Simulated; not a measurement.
**Single-point calculation, with input and output: Ti2InC**

System: Ti2InC (P6₃/mmc, 8 atoms in the cell).
Method: DFT PBEsol, scalar-relativistic, plane waves, PAW, no spin polarisation.

The structure derives from a Materials Project entry. Figures and captions count atoms from 1; the log counts them from 0 in places.

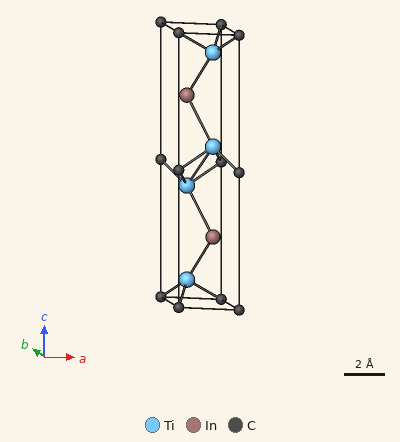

The input geometry (ball-and-stick view of the cell of the calculation, seen slightly off an axis). An atom can appear more than once, as a periodic image.

**Input**
```yaml
crystal:
  lattice:
    - [3.1355898063, 0.0, 0.0]
    - [-1.5677949031, 2.7155004281, 0.0]
    - [0.0, 0.0, 14.13051323]
  atoms:
    - { symbol: Ti, position: [0.66666667, 0.33333333, 0.57876047] }
    - { symbol: Ti, position: [0.66666667, 0.33333333, 0.92123953] }
    - { symbol: Ti, position: [0.33333333, 0.66666667, 0.07876047] }
    - { symbol: Ti, position: [0.33333333, 0.66666667, 0.42123953] }
    - { symbol: In, position: [0.66666667, 0.33333333, 0.25] }
    - { symbol: In, position: [0.33333333, 0.66666667, 0.75] }
    - { symbol: C, position: [0.0, 0.0, 0.5] }
    - { symbol: C, position: [0.0, 0.0, 0.0] }
basis:
  ecutwfc: 420
  fft_grid_basis: typed
kpoints:
  mp_grid: { grid: [12, 12, 4] }
hamiltonian:
  xc: pbesol
  pseudopotentials: { kind: paw }
scf:
  occupations: { method: gaussian, width: 0.05 }
output:
  forces: true
  stress: true
  eigenvalues: true
  bader: true
  write_density: true
  volumetric_format: npy
  elf: true
```

Machine: 2 threads of Arm Neoverse N1, 98 GiB of memory available, shared host.

Launch command:
```bash
dft run input.yaml --threads 2 --pin off --max-ram 4096MiB --backend cpu --events-out ev --progress --plain --runs-dir out
```

**What the program printed**
```
Engine: dft, aarch64-unknown-linux-gnu
Pseudopotentials: kind: paw
Pseudopotential: Ti, paw, valence charge 12, recommended cutoff 420 eV (normal), Ti.paw
Pseudopotential: In, paw, valence charge 13, recommended cutoff 420 eV (normal), In.paw
Pseudopotential: C, paw, valence charge 4, recommended cutoff 420 eV (normal), C.paw
Functional definition: PBEsol
  exchange = pbesol_x
  correlation = pbesol_c
Crystal: 8 atoms, lattice volume = 120.317 Å³
Basis set: ecut = 420 eV, 2351 PW (Γ), exchange–correlation on 48×48×192 points (8 copies of the dense FFT grid, shifted against one another)
Bands: 50, of which v1, the nominal top of the filled ones, is band 41 counted from 1 (40 counted from 0)
Symmetry: 24 space group operations
Space group: P63/mmc (ITA 194), of the structure as read, at distance tolerance 4.9e-5 Å
k-points: 57 of 576
Non-local potential: Ti, projectors of the file, l = 0: 3, l = 1: 2, l = 2: 3, l = 3: 1
Non-local potential: In, projectors of the file, l = 0: 2, l = 1: 2, l = 2: 2, l = 3: 2
Non-local potential: C, projectors of the file, l = 0: 2, l = 1: 2, l = 2: 1
PAW form: soft (Blöchl's): semilocal exchange-correlation on the pseudo side does not see the compensation charge
PAW frozen core: Ti, regenerated for the run's functional, and the local potential with it (the file was generated under x = pbe(κ = 0.804, μ = 0.2195149727645171), c = pbe(β = 0.06672455060314922))
PAW frozen core: In, regenerated for the run's functional, and the local potential with it (the file was generated under x = pbe(κ = 0.804, μ = 0.2195149727645171), c = pbe(β = 0.06672455060314922))
PAW frozen core: C, regenerated for the run's functional, and the local potential with it (the file was generated under x = pbe(κ = 0.804, μ = 0.2195149727645171), c = pbe(β = 0.06672455060314922))
PAW one-centre angular grid: Ti, 590 points (default); XC on 64 Gauss nodes
PAW one-centre angular grid: In, 590 points (default); XC on 64 Gauss nodes
PAW one-centre angular grid: C, 110 points (default); XC on 64 Gauss nodes
Initial density: superposition of atomic densities (neutral atoms: chi_scale 0, normalization atom), corrected by the library's trained network
Initial wavefunctions: pseudopotential atomic-orbital guess
Functional: x = pbesol(κ = 0.804, μ = 0.12345679012345678), c = pbesol(β = 0.046)
SCF iter   1: F=—  HF=-21445.834386 eV  |F-HF|=—  |Δ(HF+E_count)|=         —  Δρ=6.30e-3  dr2=5.15e-2  ethr=1.77e-3  ⟨swp⟩=6.4  Hψ=11229  notcnv=0  defer=10
preconditioner: auto → Kerker (q_TF=auto, 2.559 Å⁻¹)  [metal: Δε(μ)=0.046 eV  Ē_g=9.631 eV  σ=0.050 eV  W_gap=0.42  n_scr=40 (ndim 8)  ℏωp=23.9 eV  f_vac=0.000  D(μ)=3.66/eV (n_scr^D=16)]
SCF iter   2: F=—  HF=-21445.822756 eV  |F-HF|=—  |Δ(HF+E_count)|=   1.16e-2  Δρ=2.83e-3  dr2=1.25e-2  ethr=6.29e-5  ⟨swp⟩=2.4  Hψ=4404  notcnv=0  defer=177
SCF iter   3: F=—  HF=-21445.819971 eV  |F-HF|=—  |Δ(HF+E_count)|=   2.78e-3  Δρ=4.92e-4  dr2=4.40e-4  ethr=1.52e-5  ⟨swp⟩=2.0  Hψ=3542  notcnv=0  defer=177
SCF iter   4: F=—  HF=-21445.819938 eV  |F-HF|=—  |Δ(HF+E_count)|=   3.37e-5  Δρ=1.61e-4  dr2=3.96e-5  ethr=5.37e-7  ⟨swp⟩=2.0  Hψ=3246  notcnv=0  defer=177
SCF iter   5: F=—  HF=-21445.819927 eV  |F-HF|=—  |Δ(HF+E_count)|=   1.06e-5  Δρ=3.94e-5  dr2=2.30e-6  ethr=4.83e-8  ⟨swp⟩=2.0  Hψ=3355  notcnv=0  defer=177
SCF iter   6: F=-21445.819927 eV  HF=-21445.819927 eV  |F-HF|=4.28e-8  |Δ(HF+E_count)|=   5.07e-7  Δρ=9.50e-6  dr2=9.97e-8  ethr=1.22e-10  ⟨swp⟩=8.7  Hψ=12326  notcnv=0
SCF 1 converged in 6 iterations: F = -21445.819927 eV  dr2 = 9.97e-8
  greatest PAW one-centre occupation: 0.999 electrons in one spin orbital (limit 2), on the Ti atom at site 3 (counted from 0), in its partial waves of l = 0
SCF converged after 6 iterations
Free energy (F): -21445.819927 eV
Harris-Foulkes:  -21445.819927 eV  (|F-HF|=4.28e-8)
Internal energy: -21445.815429 eV  (E = F + TS)
E sigma→0 (E₀):  -21445.817678 eV
Entropy (-TS):   -0.004498 eV (-0.562 meV/atom)
Fermi energy:    13.215900 eV
--- Per-component energies (eV) ---
  E_band       = -552.978194
  E_kinetic    = 1756.189812
  E_local      = -5449.207637  (includes V_loc(G=0)·N_el)
  E_nonlocal   = 819.733395
  E_hartree    = 2213.088956
  E_xc         = -915.678526
  E_vxc        = -813.068828  (∫ρ·V_xc dr)
  E_paw        = -12443.118251  (= ΣΔE_a)
  E_vpaw       = -1292.818778  (= ΣTr[D̂ρ^β])
  E_aug_tail   = 0.000505  (compensation charges beyond the density's cutoff)
  E_ewald      = -7427.895226
  E_core_change = 1.071543  (= ΣΔE_core)
  E_smearing   = -0.004498  (= −TS)
  E_closure    = -0.000000  (closes the sum)
  Σ components = -21445.819927   (vs F -21445.819927, Δ=0.00e0)
--- Forces (eV/Å), atoms counted from 1 ---
  atom   1  Ti    -0.00000000    -0.00000000    -0.27446703
  atom   2  Ti    -0.00000000    -0.00000000     0.27446703
  atom   3  Ti    -0.00000000     0.00000000    -0.27446703
  atom   4  Ti    -0.00000000     0.00000000     0.27446703
  atom   5  In    -0.00000000    -0.00000000     0.00000000
  atom   6  In     0.00000000     0.00000000     0.00000000
  atom   7  C      0.00000000     0.00000000     0.00000000
  atom   8  C      0.00000000    -0.00000000    -0.00000000
  max |Σ_I F_I| component: 1.85e-16 eV/Å
--- Stress (GPa, compression-positive) ---
       -4.005273      -0.000000       0.000000
       -0.000000      -4.005273       0.000000
        0.000000       0.000000      -3.684885
  P = ⅓ Tr σ = -3.8985 GPa (-38.985 kbar)
--- Band table (eV; the first three rows and the last of 57) ---
  k-point 0: bands = ["-43.3121", "-43.3120", "-43.2331", "-43.2331", "-19.9518", "-19.9501", "-19.5620", "-19.5602", "-19.5019", "-19.5019", "-19.5019", "-19.5019", "-19.4397", "-19.4397", "-19.4397", "-19.4397", "-1.0485", "-1.0463", "-1.0318", "-1.0318", "-1.0318", "-1.0318", "-0.6748", "-0.6748", "-0.6747", "-0.6747", "2.0095", "2.1154", "4.4978", "4.9217", "7.7966", "8.7177", "10.5470", "10.6142", "10.6142", "10.6293", "10.6293", "11.3915", "13.8261", "13.8261", "13.8271", "13.8271", "13.8328", "13.9354", "14.8162", "14.8162", "14.8829", "14.8829", "15.7103", "15.7103"]
  k-point 1: bands = ["-43.3121", "-43.3120", "-43.2331", "-43.2331", "-19.9516", "-19.9504", "-19.5617", "-19.5604", "-19.5019", "-19.5019", "-19.5019", "-19.5019", "-19.4397", "-19.4397", "-19.4397", "-19.4397", "-1.0482", "-1.0466", "-1.0318", "-1.0318", "-1.0318", "-1.0318", "-0.6748", "-0.6748", "-0.6747", "-0.6747", "2.0239", "2.0987", "4.5549", "4.8531", "7.9171", "8.5553", "10.6164", "10.6164", "10.6272", "10.6272", "10.7017", "11.2865", "13.8263", "13.8263", "13.8270", "13.8270", "13.8505", "13.9226", "14.8257", "14.8257", "14.8729", "14.8729", "15.7112", "15.7112"]
  k-point 2: bands = ["-43.3121", "-43.3121", "-43.2331", "-43.2331", "-19.9510", "-19.9510", "-19.5611", "-19.5611", "-19.5019", "-19.5019", "-19.5019", "-19.5019", "-19.4397", "-19.4397", "-19.4397", "-19.4397", "-1.0474", "-1.0474", "-1.0318", "-1.0318", "-1.0318", "-1.0318", "-0.6747", "-0.6747", "-0.6747", "-0.6747", "2.0601", "2.0601", "4.6983", "4.6983", "8.2180", "8.2180", "10.6217", "10.6217", "10.6217", "10.6217", "11.0160", "11.0160", "13.8267", "13.8267", "13.8267", "13.8267", "13.8890", "13.8890", "14.8492", "14.8492", "14.8492", "14.8492", "15.7132", "15.7132"]
  k-point 56: bands = ["-43.2320", "-43.2320", "-43.2320", "-43.2320", "-19.8135", "-19.8135", "-19.8134", "-19.8134", "-19.7756", "-19.7756", "-19.5971", "-19.5971", "-19.5490", "-19.5490", "-19.5488", "-19.5488", "-0.8986", "-0.8986", "-0.8984", "-0.8984", "-0.8795", "-0.8795", "-0.8595", "-0.8595", "-0.6814", "-0.6814", "3.5458", "3.5458", "9.3768", "9.3768", "9.4170", "9.4170", "10.4761", "10.4761", "10.4782", "10.4782", "11.8145", "11.8145", "12.1155", "12.1155", "12.4432", "12.4432", "13.6932", "13.6932", "14.4134", "14.4134", "15.4241", "15.4241", "15.5224", "15.5224"]
--- Bader charges: 8 sites ---
  site symbol  charge [e]  shift [e]
     0     Ti      1.3511     0.0001
     1     Ti      1.3511     0.0001
     2     Ti      1.3511     0.0001
     3     Ti      1.3511     0.0001
     4     In     -0.7158     0.0003
     5     In     -0.7158     0.0003
     6      C     -1.9865     0.0005
     7      C     -1.9865     0.0005
  estimated error of the sums over rays = 6.0e-4 e
```

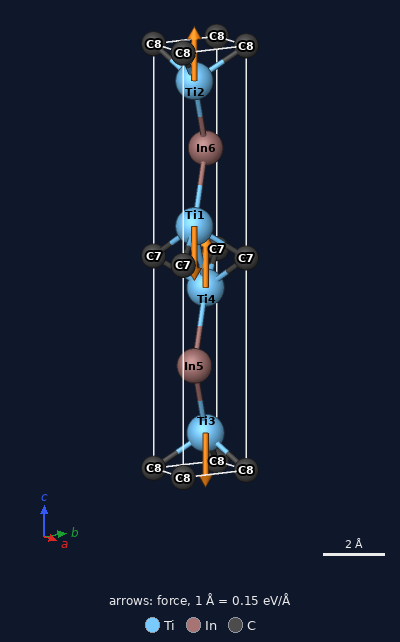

Forces on the atoms as orange arrows (ball-and-stick view of the cell of the calculation, seen slightly off an axis; atoms are numbered from 1 in the order of the input). The largest act on all 4 Ti atoms (0.27 eV/Å). The geometry is not a stationary point of this energy.

**Summary**

| quantity | value |
| --- | --- |
| outcome | converged |
| space group (tolerance 0.01 Å) | P6₃/mmc (194) |
| electrons treated | 82 |
| free energy | −21445.8199 eV |
| Fermi energy | 13.216 eV |
| gap on the k-point mesh | none (metallic) |
| pressure | −3.90 GPa |
| largest force (length of the vector) | 0.274 eV/Å |
| wall time | 59 s (CPU time 1.9 min) |
| peak memory | 0.57 GiB |
